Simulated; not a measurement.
Run report: Nb₃Rh₃O, single-point calculation (part 1 of 2)

The run: single-point calculation of Nb₃Rh₃O (slab, 7 atoms in the cell). Method and program: DFT PBEsol, scalar-relativistic, plane waves, PAW, spin-polarised.

The structure derives from an entry of the Crystallography Open Database. Figures and captions count atoms from 1; the log counts them from 0 in places.

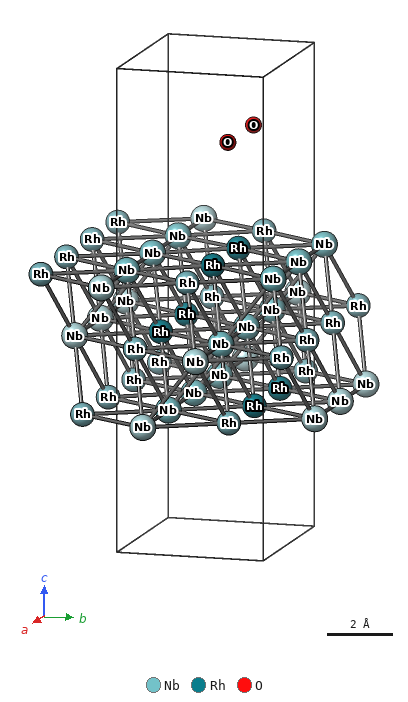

Figure 1. The structure (ball-and-stick view of the 2 × 1 repeat of the cell, with the vacuum cut short, seen slightly off an axis; neighbours outside the cell are drawn fainter).

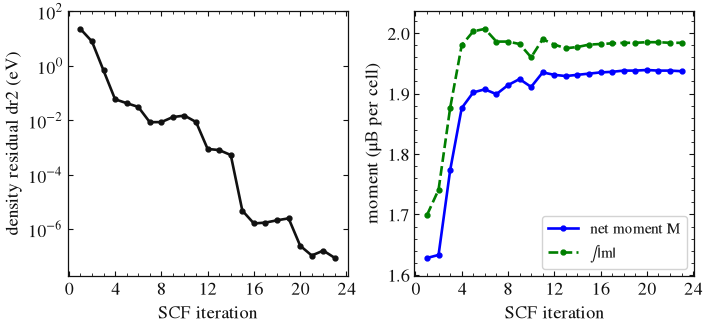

Figure 2. Convergence of the self-consistent field: density residual dr2 and magnetic moment against the SCF iteration. The residual falls almost steadily, with no more than small rises. The net moment goes from 1.6 to 1.9 μB per cell.

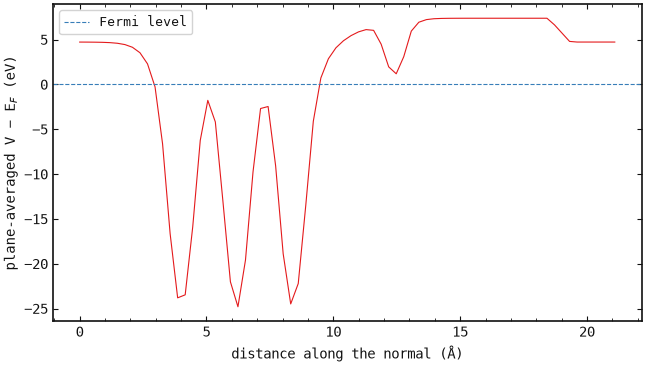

Figure 3. Plane average of the electrostatic potential energy of an electron across the cell, from the Fermi level. The vacuum level lies 7.38 eV above the Fermi level on the upper side and 4.72 eV on the lower.

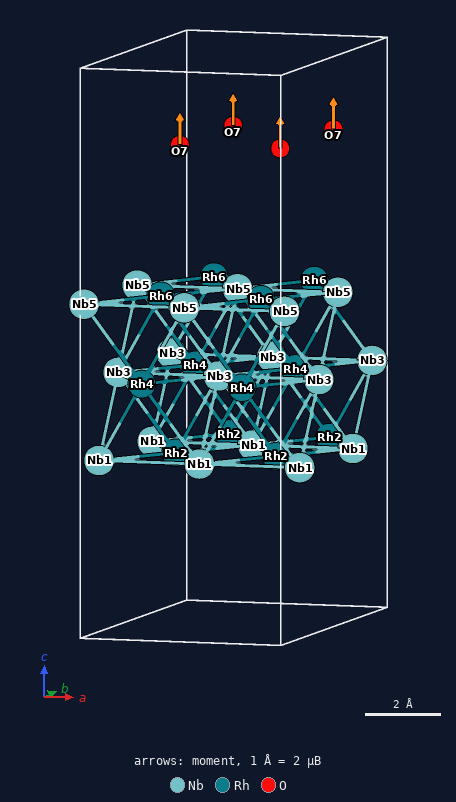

Figure 4. Magnetic moments of the sites as orange arrows (ball-and-stick view of the 2 × 2 repeat of the cell, with the vacuum cut short, seen slightly off an axis; atoms are numbered from 1 in the order of the input); small moments hardly show. The run is collinear, so the axis drawn is arbitrary. Site moments: O7 (1.82 μB). They are counted near the atoms and needn't add up to the moment of the cell.

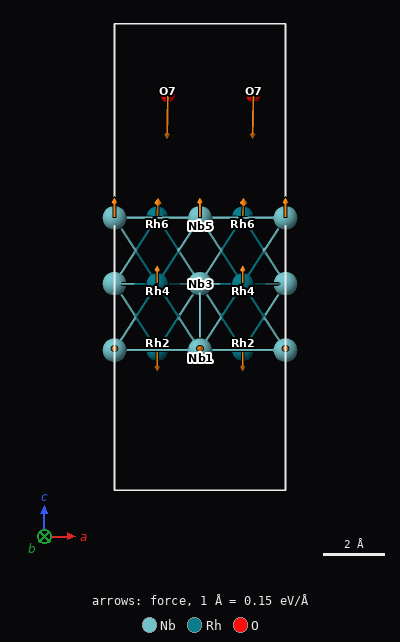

Figure 5. Forces on the atoms as orange arrows (ball-and-stick view of the 2 × 1 repeat of the cell, with the vacuum cut short, along the b axis; atoms are numbered from 1 in the order of the input); the smallest are left out. The largest act on O7 (0.23 eV/Å); Rh6 (0.12 eV/Å); Rh2 (0.12 eV/Å); Nb5 (0.11 eV/Å), among others. The geometry is not a stationary point of this energy.

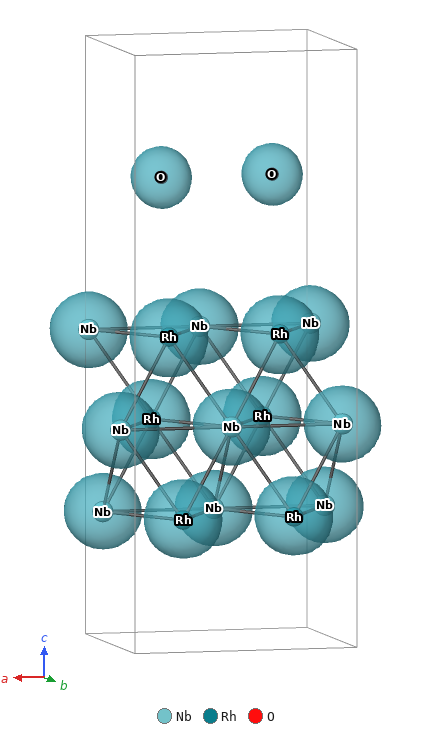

Figure 6. Isosurface of the valence pseudo-density at 0.8 e/Å³ (cyan), seen at an oblique angle. Sticks mark near contacts. At this value the density breaks into separate islands; it holds about 75 % of the electrons treated as valence (semicore included). It is pinched off along the Nb–Rh (2.69 Å), Nb–Nb (2.76 Å), O–O (2.83 Å) and Nb–Rh (2.77 Å) contacts. On the grid the lowest density along these lines, outside the cores, is 0.39 e/Å³ (Nb–Rh, 2.69 Å), 0.37 e/Å³ (Nb–Nb, 2.76 Å), 0.07 e/Å³ (O–O, 2.83 Å) and 0.32 e/Å³ (Nb–Rh, 2.77 Å). In a PAW calculation such maps are meaningful between the atoms, not at the nuclei.

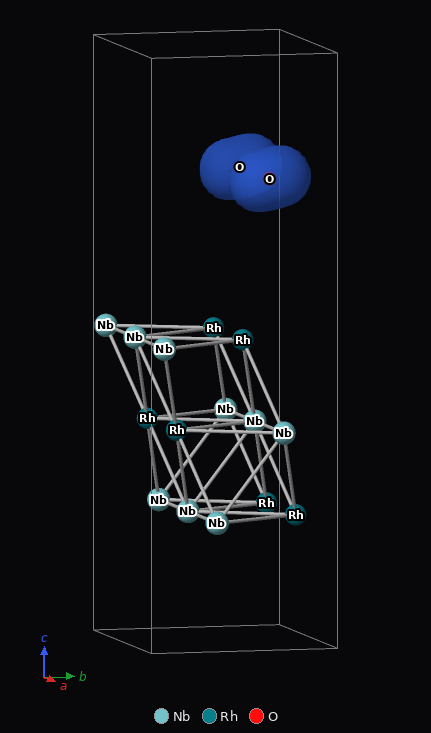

Figure 7. Isosurfaces of the spin density at +0.1 (blue) and −0.1 e/Å³ (red), seen slightly off an axis. Sticks mark near contacts. The spin density sits on O: +1.8 μB in one cell of 7 atoms: a single local moment. The cell of the calculation (7 atoms) carries 1.9 μB net. Only one sign reaches the isovalue.

These pictures come from the run below.

**Input**
```yaml
crystal:
  lattice:
    - [2.8274428616, 0.0, 0.0]
    - [0.0, 4.7639397432, 0.0]
    - [0.0, 0.0, 21.3944666106]
  atoms:
    - { symbol: Nb, position: [0.0, 0.3522533688, 0.1869642311] }
    - { symbol: Rh, position: [0.5, 0.8522533688, 0.1869642311] }
    - { symbol: Nb, position: [0.0, 0.7115940125, 0.2896800793] }
    - { symbol: Rh, position: [0.5, 0.2121579287, 0.2892195997] }
    - { symbol: Nb, position: [0.0, 0.0683543695, 0.3914215523] }
    - { symbol: Rh, position: [0.5, 0.5680459057, 0.3923662489] }
    - { symbol: O, position: [0.625, 0.6930459057, 0.5807327117], spin: 2.0 }
basis:
  ecutwfc: 420
kpoints:
  mp_grid: { grid: [9, 6, 1] }
hamiltonian:
  xc: pbesol
scf:
  occupations: { method: gaussian, width: 0.1 }
output:
  forces: true
  eigenvalues: true
  populations: true
  write_density: true
  write_potential: true
  elf: true
  volumetric_format: npy
magnetization:
  spin_polarized: true
efield:
  axis: 3
  dipole_correction: true
  ramp_width: 0.04
```

Command:
```bash
dft run input.yaml --threads 1 --pin off --max-ram 3072MiB --backend cpu --events-out ev --progress --plain --runs-dir out
```

**Output**
```
Engine: dft, x86_64-unknown-linux-gnu
Pseudopotentials: kind: paw
Pseudopotential: Nb, paw, valence charge 13, recommended cutoff 420 eV (normal), Nb.paw
Pseudopotential: Rh, paw, valence charge 17, recommended cutoff 420 eV (normal), Rh.paw
Pseudopotential: O, paw, valence charge 6, recommended cutoff 420 eV (normal), O.paw
Functional definition: PBEsol
  exchange = pbesol_x
  correlation = pbesol_c
Crystal: 7 atoms, lattice volume = 288.178 Å³
Basis set: ecut = 420 eV, 5657 PW (Γ), exchange–correlation on 40×64×288 points (8 copies of the dense FFT grid, shifted against one another)
Bands: 59, of which v1, the nominal top of the filled ones, is band 48 counted from 1 (47 counted from 0)
Symmetry: 1 space group operations
k-points: 28 of 54 (time reversal used)
Non-local potential: Nb, projectors of the file, l = 0: 3, l = 1: 2, l = 2: 2, l = 3: 1
Non-local potential: Rh, projectors of the file, l = 0: 3, l = 1: 2, l = 2: 2, l = 3: 1
Non-local potential: O, projectors of the file, l = 0: 2, l = 1: 2, l = 2: 1
PAW form: soft (Blöchl's): semilocal exchange-correlation on the pseudo side does not see the compensation charge
PAW frozen core: Nb, regenerated for the run's functional, and the local potential with it (the file was generated under x = pbe(κ = 0.804, μ = 0.2195149727645171), c = pbe(β = 0.06672455060314922))
PAW frozen core: Rh, regenerated for the run's functional, and the local potential with it (the file was generated under x = pbe(κ = 0.804, μ = 0.2195149727645171), c = pbe(β = 0.06672455060314922))
PAW frozen core: O, regenerated for the run's functional, and the local potential with it (the file was generated under x = pbe(κ = 0.804, μ = 0.2195149727645171), c = pbe(β = 0.06672455060314922))
PAW one-centre angular grid: Nb, 590 points (default); XC on 64 Gauss nodes
PAW one-centre angular grid: Rh, 590 points (default); XC on 64 Gauss nodes
PAW one-centre angular grid: O, 110 points (default); XC on 64 Gauss nodes
Starting moments: Σ|m| = 2 μB on 1 of 7 sites
Initial wavefunctions: pseudopotential atomic-orbital guess
Functional: x = pbesol(κ = 0.804, μ = 0.12345679012345678), c = pbesol(β = 0.046)
```

The PBEsol single point behind this (7 atoms in its input) took 6.6 min on one thread of Intel Xeon at 2.5 GHz (Skylake/Cascade Lake), with a peak memory of 0.94 GiB. The host was shared, and the program was a development build.
